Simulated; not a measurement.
# Ga2O3 (R-3c): O_i (4-fold void), q = −2, part 2 of 2

Aim: the structure, spin and electronic states of O_i (4-fold void) in Ga2O3 (R-3c) with charge −2. The model is a cell of 80 host atoms with 1 O put in.

Plane-wave PAW DFT, PBEsol; relaxation and single points of a defect supercell at fixed charge in a uniform background.

So far: The structure; Relaxation, PBEsol.

## (2) Relaxation, PBEsol (continued)

Level of this step: plane-wave PAW DFT, PBEsol; relaxation of all atoms of a defect supercell at fixed charge in a uniform background; PAW set soft_1.

Relaxation path:

```tsv
step	energy less that of the first step (eV)	largest force component (eV/Å)
1	0.0000	6.4956
2	-3.4714	3.0269
3	-5.9700	2.0895
4	-6.4458	6.8135
5	-7.1653	1.2750
6	-7.4419	0.3115
7	-7.6534	0.7070
8	-7.9044	0.7704
9	-8.1731	0.1581
10	-8.1784	0.0131
11	-8.1784	0.0131
```

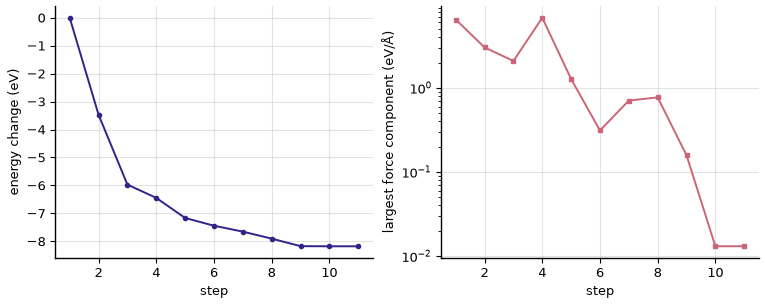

Energy and largest force along the relaxation.

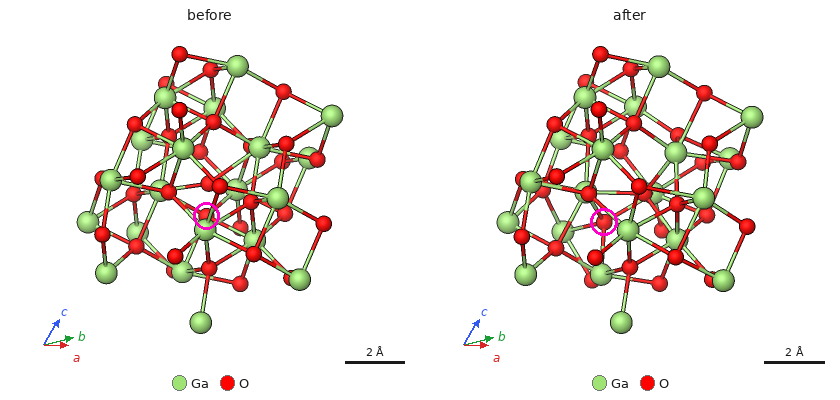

Before and after: the atoms that start within 5 Å of the centre. O69, which moves most, is ringed if it is among them.

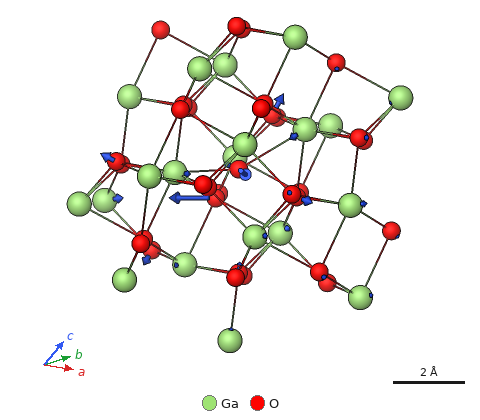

Displacements in the relaxation from the typed sites near the centre, exaggerated, the mean shift taken out; the longest in the cell stands for 1.17 Å.

The atoms that moved most (Å, from the sites as typed, ahead of the random displacement, the mean shift of all atoms taken out):

```tsv
atom	dx	dy	dz	length
O69	-0.599	-0.057	-0.998	1.165
O81	-0.746	0.613	0.088	0.970
O75	-0.186	-0.235	0.308	0.430
O66	-0.078	-0.297	-0.285	0.419
O26	0.247	0.070	0.227	0.342
O65	-0.031	0.230	-0.203	0.309
Ga64	0.135	-0.017	0.261	0.294
Ga33	-0.051	0.091	-0.239	0.261
```

The largest force component ends at 0.0131 eV/Å, within the tolerance of 0.02 eV/Å. The energy fell by 8.18 eV, counted from the randomly displaced start.

Neighbours of O81 at the end:

```tsv
atom	distance (Å)
Ga24	1.954
Ga41	1.972
Ga62	1.977
Ga33	2.066
O69	2.261
O26	2.294
O75	2.385
O27	2.493
```

## (3) Single point on the relaxed structure

Defect states can disperse in a cell of this size, so the energy is taken again at a 2×2×2 shifted mesh, on the relaxed structure. This run also reports how far each state near the gap is spread.

The sampling is now a 2×2×2 shifted mesh.

File qm2.point/input.yaml:

```yaml
crystal:
  checkpoint: "../qm2.relax.run"
  host: checkpoint
total_charge: -2
basis:
  ecutwfc: 420
  xc_grid: 2
hamiltonian:
  xc: pbesol
  pseudopotentials: { kind: paw, paw: { folder: soft_1 }, xc_functional: pbe }
kpoints:
  mp_grid: { grid: [2, 2, 2], shift: [0.5, 0.5, 0.5] }
scf:
  occupations: { method: fermi_dirac, width: 0.01 }
  max_iter: 60
output:
  forces: true
  eigenvalues: true
  charged_corrections:
    epsilon: [4.48, 4.48, 4.34]
    static_epsilon: [13.08, 13.08, 18.82]
    defect_position: [0.043095, 0.488884, 0.447135]
  eigenstates: { localisation: true }
  populations: true
checkpoint:
  read: "../qm2.relax.run"
  write: "../qm2.point.run"
  compress: false
  write_wavefunctions: false
  write_every: 100000
```

Run with:

```console
> dft run input.yaml --threads 4 --pin off --max-ram 15073MiB --backend cpu --events-out ev --progress --plain --runs-dir out
```

Numbers of over 12 decimals in the logs are rounded to 6 here.

The program printed:

```text
[...]
crystal.checkpoint: the structure is that of <dir>, a `relax` run, at its step 11: its result, under pbesol at a charge of -2 e; 81 atoms read, 0 with a starting moment; crystal.structure_sha256 for this input is
[...]
Crystal: 81 atoms, lattice volume = 776.784 Å³
Basis set: ecut = 420 eV, 15215 PW (Γ), exchange–correlation on 144×144×144 points (8 copies of the dense FFT grid, shifted against one another)
Bands: 437, of which v1, the nominal top of the filled ones, is band 356 counted from 1 (355 counted from 0)
Symmetry: 1 space group operations
[...]
k-points: 4 of 8 (time reversal used)
[...]
SCF iter   7: F=-147267.301148 eV  HF=-147267.301148 eV  |F-HF|=6.69e-10  |Δ(HF+E_count)|=   1.37e-8  Δρ=1.78e-6  dr2=2.46e-8  ethr=1.40e-11  ⟨swp⟩=5.2  Hψ=6221  notcnv=0
SCF 1 converged in 7 iterations: F = -147267.301148 eV  dr2 = 2.46e-8
[...]
SCF converged after 7 iterations
Free energy (F): -147267.301148 eV
[...]
Internal energy: -147267.301148 eV  (E = F + TS)
E sigma→0 (E₀):  -147267.301148 eV
Fermi energy:    11.141374 eV
[...]
--- Forces (eV/Å), atoms counted from 1 ---
  atom   1  Ga    -0.00066834    -0.00261091    -0.00073629
  atom   2  Ga    -0.00587018     0.00223217     0.00571745
  [... 5 atoms left out ...]
  atom   8  O      0.00991131    -0.03179092     0.00421930
  [... 8 atoms left out ...]
  atom  17  O     -0.00519008    -0.04186773     0.00409179
  [... 6 atoms left out ...]
  atom  24  Ga    -0.00239452    -0.00828217    -0.00625834
  [... 1 atom left out ...]
  atom  26  O      0.03804639    -0.00480569    -0.02578020
  [... 6 atoms left out ...]
  atom  33  Ga    -0.00422653     0.01359217     0.00293956
  [... 7 atoms left out ...]
  atom  41  Ga    -0.00665400     0.02327211     0.01279220
  [... 18 atoms left out ...]
  atom  60  O     -0.03412486    -0.00937088     0.00619788
  [... 8 atoms left out ...]
  atom  69  O     -0.01602672     0.01660162     0.00770550
  [... 11 atoms left out ...]
  atom  81  O      0.02090785    -0.00927946    -0.01224396
  max |Σ_I F_I| component: 1.00e-5 eV/Å
[...]
F Makov-Payne    = n/a  (the rows are of the electrons' constant alone; dft place-levels tells what screens the charge)
[...]
--- Band table (eV) ---
[...]
[... further k-points left out ...]
--- Löwdin populations: 81 sites ---
  site symbol       q [e]
     0     Ga     11.9908
     1     Ga     12.0018
  [... 5 atoms left out ...]
     7      O      6.6547
  [... 8 atoms left out ...]
    16      O      6.6504
  [... 6 atoms left out ...]
    23     Ga     12.0130
  [... 1 atom left out ...]
    25      O      6.6450
  [... 6 atoms left out ...]
    32     Ga     11.9970
  [... 7 atoms left out ...]
    40     Ga     12.0063
  [... 18 atoms left out ...]
    59      O      6.6496
  [... 8 atoms left out ...]
    68      O      6.6475
  [... 11 atoms left out ...]
    80      O      6.6475
  spilling = 0.002573 (of n_electrons = 712.000000)
```

It took 2 min on 4 threads of Arm Neoverse V2, shared host; peak memory 5.8 GiB.

Under PBEsol at a 2×2×2 shifted mesh the largest force component on this structure is 0.04 eV/Å.

States next to the filling edge at the first k-point, on the run's own zero (eigenstates.tsv). The participation number counts the atoms that a state is spread over, of 81; bands count from 0.

```tsv
spin	band	energy (eV)	occupation	participation	largest share on	share
both	350	9.011	2.00	23.2	O20	0.11
both	351	9.065	2.00	23.0	O29	0.09
both	352	9.130	2.00	27.9	O79	0.07
both	353	9.611	2.00	7.7	O75	0.21
both	354	9.699	2.00	8.2	O66	0.21
both	355	10.004	2.00	6.2	O69	0.27
both	356	12.257	0.00	79.9	Ga11	0.02
both	357	14.099	0.00	79.6	Ga23	0.02
both	358	15.058	0.00	50.0	Ga62	0.07
both	359	15.130	0.00	49.9	Ga41	0.06
both	360	15.170	0.00	69.3	Ga22	0.02
```

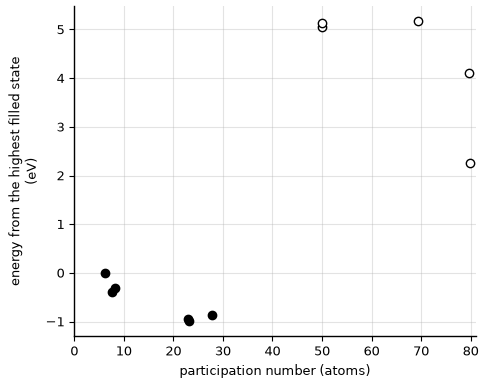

States next to the filling edge at the first k-point: energy against spread. Filled marks are occupied, open marks empty.

Under PBEsol at the first k-point of a 2×2×2 shifted mesh, the highest filled state is spread over 6 of 81 atoms, and the lowest empty one, 2.25 eV above it, is spread over 80 of 81 atoms.

Löwdin populations of the atoms near the centre, and their excess over far atoms of the same element, which can also hold differences between inequivalent host sites (the log counts sites from 0):

```tsv
atom	distance from the centre (Å)	electrons	excess
O81	0.97	6.647	-0.009
Ga41	1.65	12.006	0.008
O8	1.86	6.655	-0.002
Ga33	1.94	11.997	-0.002
O26	2.12	6.645	-0.011
O17	2.39	6.650	-0.006
O60	2.45	6.650	-0.007
Ga24	2.49	12.013	0.014
```

From the caveats of place-levels on the PBEsol run of this state at a 2×2×2 shifted mesh, each cut to its opening words:

- charge −2: it parts from the run at its places by a charge that spreads by about 2 Å along one vector (1.4 Å or more is wide), by its potential at epsilon [4.48, 4.48, [...]
- charge −2: its alignment with the host at atomic sites is doubtful: the mean over the far sites moves by -0.0764 eV from their farther parts to their nearer, more than [...]
- charge −2: its displacements don't fall off away from the defect: farther atoms stand 0.056 Å off the host's places

## (4) Results

- charge: −2
- total moment: none, the run has no spin polarisation
- energy gained in the first finished relaxation of this state as set up: 8.18 eV, from the start as set up
- largest displacement from the places given at the start: 1.17 Å
- neighbours of O81: Ga 1.95, Ga 1.97, Ga 1.98, Ga 2.07, O 2.26, O 2.29 Å
- highest filled state at the first k-point: spread over 6 of 81 atoms
- lowest empty state at the first k-point: 2.25 eV above it, spread over 80 of 81 atoms

At charge −2 the cell relaxes by 8.18 eV from its start (a figure that depends in part on that start) in its first finished relaxation; after the last one (PBEsol) atoms stand up to 1.17 Å from the places given at the start; at the first k-point the highest filled state is spread over 6 of 81 atoms and the lowest empty one lies 2.25 eV above it. place-levels (PBEsol) holds charge −2 at 0 μB (lowest) and 2 μB (2.39 eV over the lowest), and puts (−1/−2) at 1.89 eV (no change of the lowest state) above the valence top, with a gap of 2.70 eV. The energy fell by 8.178 eV from the randomly displaced start; against the sites as typed, O69 ends farthest off, by 1.17 Å, once the mean shift is taken out. O81 ends 0.97 Å from where it was put, so the defect's name tells the start alone. Against a neutral run at the same places, place-levels reads the difference in charge as wide (2.00 Å where it is widest against the cell, wide from 1.43 Å); the carrier so read can be that of either run. Keep in mind: PBEsol makes the gap too small and tends to spread out bound carriers.

[Logs are printed without paths, hosts, clocks, repeated set-up lines and the standing remarks that a program may print on its own settings, such as how far it seeks lower states.]

[Hosts, paths, dates, database ids (printed as entryN), source tags and the programs' standing remarks are cut or masked in the printed files.]

[A defect's name tells the site on which it was built; relaxed atoms can leave that site.]

[For some hosts the program warned that the k-mesh of the response run may be too coarse for force constants and the static dielectric constant; such warnings are not shown here.]
